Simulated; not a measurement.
# Neighbours in SnP, shell by shell

SnP in the cubic space group Fm3̄m, a = 5.513 Å. The picture shows the structure after relaxing cell and atoms with PBEsol.

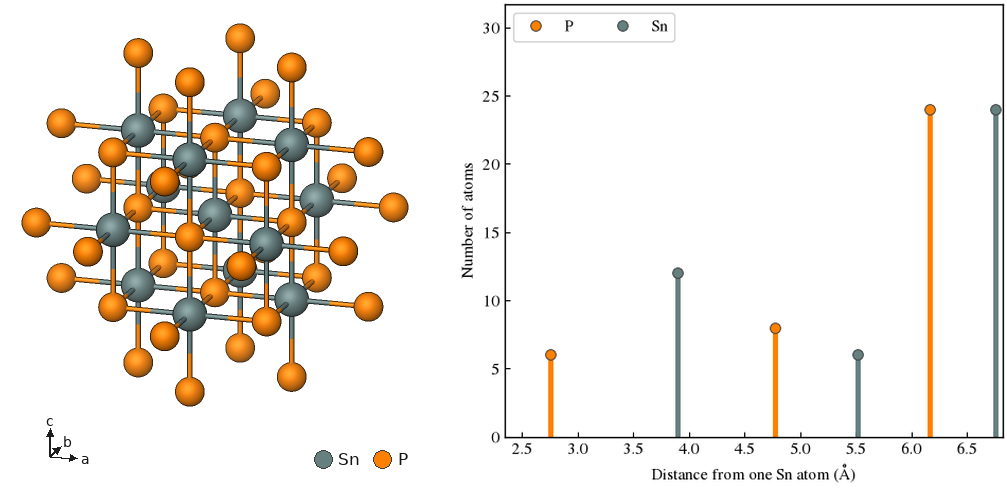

Counting outward from one Sn, the atoms come in shells: 6 P at 2.76 Å, 12 Sn at 3.90 Å, 8 P at 4.77 Å and 6 Sn at 5.51 Å. A pair distribution function has its peaks at these distances, each broadened by the atoms' motion. The nearest other Sn atoms lie 3.90 Å away, 1.41 times as far as the first shell.

| distance (Å) | element | atoms |
| --- | --- | --- |
| 2.757 | P | 6 |
| 3.898 | Sn | 12 |
| 4.775 | P | 8 |
| 5.513 | Sn | 6 |
| 6.164 | P | 24 |
| 6.752 | Sn | 24 |

Whether SnP takes this structure at room conditions isn't tested here.

The run (cell relaxation, PBEsol, SnP, 2 atoms, k-mesh 16×16×16, cutoff 420 eV) took 3.3 s on 4 threads of Arm Neoverse V1, shared host.
